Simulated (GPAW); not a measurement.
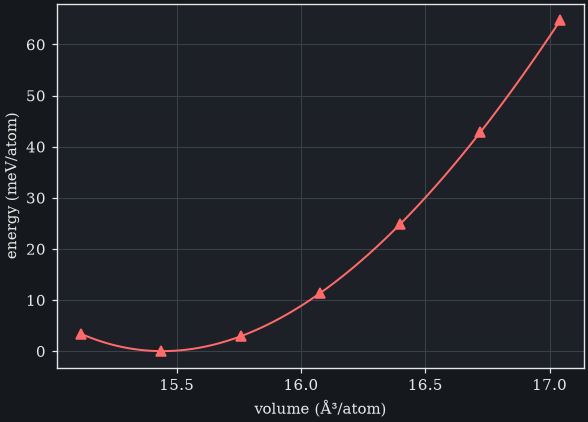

The plot gives the computed energy against volume for HfCuGe₂, space group P4/nmm (No. 129).

Cell as given: a = 3.765 Å, b = 3.765 Å, c = 9.075 Å, α = 90.00°, β = 90.00°, γ = 90.00°; 8 atoms.

Calculation (GPAW 26.7.0): PAW DFT in plane waves, on a grid or in atomic orbitals, no spin polarisation; energies at scaled volumes of the given cell, shape and fractions fixed, counted from the fit's minimum, third-order Birch-Murnaghan fit. Level: LDA.

k mesh 5×5×2; occupations Fermi–Dirac; smearing width 0.05 eV; potentials GPAW PAW data sets (gpaw data 1.2.1); wave cutoff 600 eV; program settings basis pw.

**Give the fitted equation-of-state parameters.**

A third-order Birch–Murnaghan fit gives V0 = 15.44 Å³/atom, B0 = 150 GPa and B′ = 4.6.

Limits of the calculation: shape and atomic fractions are frozen while scaling, which makes layered, chain and framework solids too stiff.

The computed values:

```csv
volume (Å³/atom),energy (meV/atom)
15.11,3.41
15.44,0.00
15.76,2.90
16.08,11.39
16.40,24.89
16.72,42.83
17.04,64.72
```

Time and hardware: the LDA equation of state behind this (8 atoms in its input) needed 8.1 min on one thread of Arm Neoverse V2. The host was shared with other jobs.
